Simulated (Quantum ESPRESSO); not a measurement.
# Electron–phonon coupling in Ta

Ta in the cubic space group Im3̄m, with a = 3.320 Å. Computed with PBE in Quantum ESPRESSO: phonons by linear response on 4 × 4 × 4 wavevectors, at the computed lattice constants.

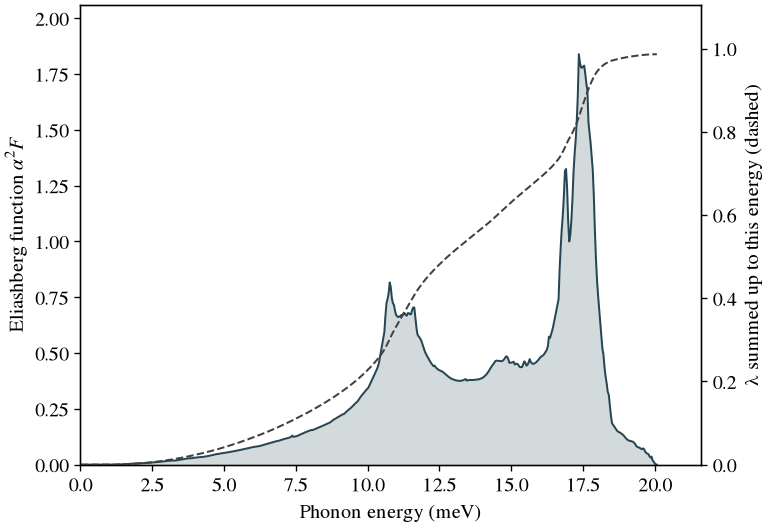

α²F counts the phonons at each energy, weighted by how strongly they scatter electrons at the Fermi level; λ is twice the integral of α²F(ω)/ω. The dashed line ends at λ = 0.99. Phonons under 12.7 meV supply half of it. The logarithmic mean of the phonon energies, weighted by the coupling, is 11.8 meV. With μ* = 0.1 for the Coulomb repulsion the Allen–Dynes formula turns these numbers into a superconducting transition near 9.9 K, an estimate that depends strongly on λ and μ*. The measured transition lies at 4.47 K.

Spin–orbit coupling is left out; with Ta in the crystal it can change these values noticeably.

Wall times in the study that this comes from, which may hold more runs than are used here (PBE, Ta, 1 atom, k-mesh 16×16×16, cutoff 58 Ry, q-mesh 4×4×4), on shared hosts:

| program | run | hardware | wall time |
| --- | --- | --- | --- |
| Quantum ESPRESSO's ph.x | phonons by linear response | 4 MPI ranks of Arm Neoverse V1 | 43 min |
| Quantum ESPRESSO's matdyn.x | phonon density of states, Eliashberg function | 1 thread of Arm Neoverse V1 | 24 s |

Each time is that of one step. Some steps read the files of earlier runs, which need not all be listed here.

[This study's Quantum ESPRESSO runs used version 7.5.]
